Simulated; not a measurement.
# Al (Fm-3m): scan of the energy under strain in Python

Aim: a scan of the energy under strain, for Al (Fm-3m), run from a script.

All numbers are computed with the Python package of the program. Level of theory: DFT PBE, plane waves, PAW.

## Step 1: The system

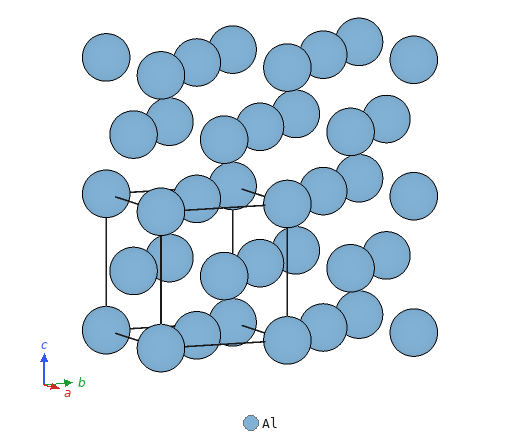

The starting structure, viewed slightly off an axis; aluminium light blue. 1×2×2 cells are drawn. The cell is the conventional one. Atoms on cell faces are repeated.

The script holds or builds the structure itself.

## Step 2: The script

Contents of strain_al.py:

```python
# -*- coding: utf-8 -*-
import dft as az
import matplotlib.pyplot as plt
import numpy as np

vectors0 = np.array([
    [0.0, 2.024805, 2.024805],
    [2.024805, 0.0, 2.024805],
    [2.024805, 2.024805, 0.0],
])
sites = [
    ('Al', (0.0, 0.0, 0.0)),
]


def build(cell):
    crystal = az.Crystal(lattice=az.Lattice.of(cell))
    for symbol, position in sites:
        crystal = crystal.atom(symbol, position)
    return crystal


def main():
    values = np.linspace(-0.02, 0.02, 7)
    energies = []
    for d in values:
        strain = np.diag([0, 0, d])
        cell = vectors0 @ (np.eye(3) + strain)
        base = (
            build(cell).calculation()
            .basis(550)
            .functional('pbe')
            .pseudopotentials('paw')
            .occupations('Fermi-Dirac', width=0.05)
            .kpoints(15, 15, 15)
        )
        summary = base.run(threads=1, backend='cpu').report
        energies.append(summary['free_energy_ev'] / len(sites))
        print(f'd = {d:+.4f}  F = {energies[-1]:.5f} eV/atom')
    energies = np.array(energies)

    for value, e in zip(values, energies):
        print(f'strain {value:7.3f}   E - Emin = {1000 * (e - energies.min()):9.3f} meV/atom')
    plt.figure(figsize=(4.5, 3))
    plt.plot(values, 1000 * (energies - energies.min()), 'o-')
    plt.xlabel('strain')
    plt.ylabel('meV/atom')
    plt.tight_layout()
    plt.savefig('strain.png', dpi=100)
    curvature = 2 * np.polyfit(values, energies, 3)[1]
    volume = abs(np.linalg.det(vectors0)) / len(sites)
    print(f'd2E/dd2 over the volume: {curvature / volume * 160.21766:.1f} GPa')


if __name__ == '__main__':
    main()
```

## Step 3: What the engine is handed

The engine receives this input (first run):

```yaml
crystal:
  lattice:
    - [0.0, 2.024805, 1.9843089]
    - [2.024805, 0.0, 1.9843089]
    - [2.024805, 2.024805, 0.0]
  atoms:
    - { symbol: Al, position: [0.0, 0.0, 0.0] }
basis:
  ecutwfc: 550.0
kpoints:
  mp_grid:
    grid: [15, 15, 15]
hamiltonian:
  xc: pbe
  pseudopotentials:
    kind: paw
scf:
  occupations:
    method: fermi_dirac
    width: 0.05
```

## Step 4: The run

Command:

```bash
python strain_al.py
```

The program printed:

```text
d = -0.0200  F = -537.50254 eV/atom
d = -0.0133  F = -537.50383 eV/atom
d = -0.0067  F = -537.50444 eV/atom
d = +0.0000  F = -537.50437 eV/atom
d = +0.0067  F = -537.50366 eV/atom
d = +0.0133  F = -537.50244 eV/atom
d = +0.0200  F = -537.50082 eV/atom
strain  -0.020   E - Emin =     1.896 meV/atom
strain  -0.013   E - Emin =     0.608 meV/atom
strain  -0.007   E - Emin =     0.000 meV/atom
strain   0.000   E - Emin =     0.070 meV/atom
strain   0.007   E - Emin =     0.777 meV/atom
strain   0.013   E - Emin =     2.000 meV/atom
strain   0.020   E - Emin =     3.624 meV/atom
d2E/dd2 over the volume: 129.2 GPa
```

Wall time 11 s (1 thread of Arm Neoverse V2, shared host); peak memory 0.41 GiB.

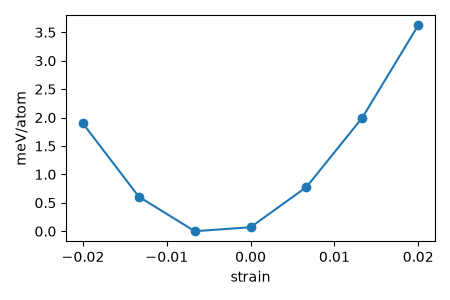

strain.png, as the script drew it.

## Step 5: Inputs of later runs

The engine's inputs for some of the other runs:

Run 2, against run 1:

```diff
@@ -3,2 +3,2 @@
-    - [0.0, 2.024805, 1.9843089]
-    - [2.024805, 0.0, 1.9843089]
+    - [0.0, 2.024805, 1.9978076000000002]
+    - [2.024805, 0.0, 1.9978076000000002]
```

Run 4, against run 1:

```diff
@@ -3,2 +3,2 @@
-    - [0.0, 2.024805, 1.9843089]
-    - [2.024805, 0.0, 1.9843089]
+    - [0.0, 2.024805, 2.024805]
+    - [2.024805, 0.0, 2.024805]
```

Run 6, against run 1:

```diff
@@ -3,2 +3,2 @@
-    - [0.0, 2.024805, 1.9843089]
-    - [2.024805, 0.0, 1.9843089]
+    - [0.0, 2.024805, 2.0518024000000006]
+    - [2.024805, 0.0, 2.0518024000000006]
```

## Step 6: The runs side by side

From the records of these 7 runs:

```tsv
run	strain	energy from run 3 (meV/atom)	SCF cycles	CPU time (s)
1	-0.020	1.90	6	1.5
2	-0.013	0.61	6	1.6
3	-0.007	0.00	6	1.6
4	0.000	0.07	6	0.72
5	0.007	0.78	6	1.6
6	0.013	2.00	6	1.6
7	0.020	3.62	6	1.6
```

Energies are free energies F = E - TS of the smeared occupations. 

## Step 7: Summary of results

| quantity | value |
| --- | --- |
| curvature under the strain | 129.2 GPa |
| runs compared | 7 |
| range of energy | 3.62 meV/atom |
| lowest point, strain | -0.007 |

Against the unstrained cell the energy per atom changes by +1.83 meV at one end of the scan and +3.55 meV at the other, and its second derivative over the volume is 129.2 GPa. Reading the output:
- The curvature belongs to this strain pattern and to the cell's stress; it equals a single elastic constant only for simple patterns.
- In a metal a curvature from energy changes of a few meV or less hangs on mesh and smearing, in size and even in sign.
- The ions keep their fractional positions (clamped ions).
